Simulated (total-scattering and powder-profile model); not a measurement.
# Pair distribution function of HgSe

HgSe, cubic, space group F4̄3m (No. 216), a = 6.078 Å. G(r) = 4πr(ρ(r) − ρ₀) was simulated for X-rays from the atoms' positions and thermal motion, cut at Q = 25 Å⁻¹ as a measurement would be.

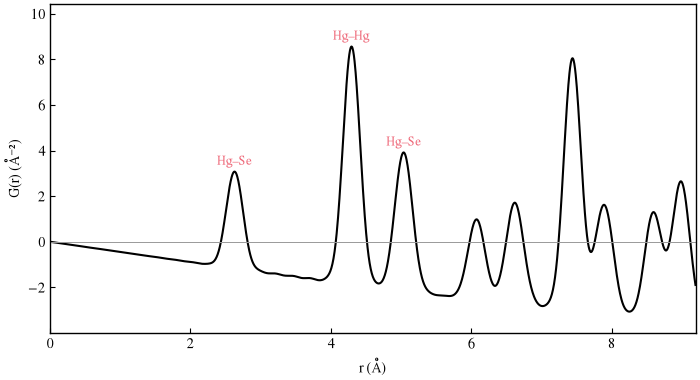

The first peak, at 2.63 Å, comes from Hg–Se pairs: in the structure Hg has four Se neighbours at 2.63 Å. Next come Hg–Hg pairs at 4.30 Å and Se–Se pairs at 4.30 Å. Below the first distance there are no pairs, so G(r) falls along −4πρ₀r, here with ρ₀ = 0.036 atoms/Å³. With X-rays a pair counts by the product of its electrons: Hg–Hg weighs 5.5 times as much as Se–Se.

```
 pair  distance (Å)  neighbours per first atom
Hg–Se          2.63                          4
Hg–Hg          4.30                         12
Se–Se          4.30                         12
Hg–Se          5.04                         12
Hg–Hg          6.08                          6
Se–Se          6.08                          6
```
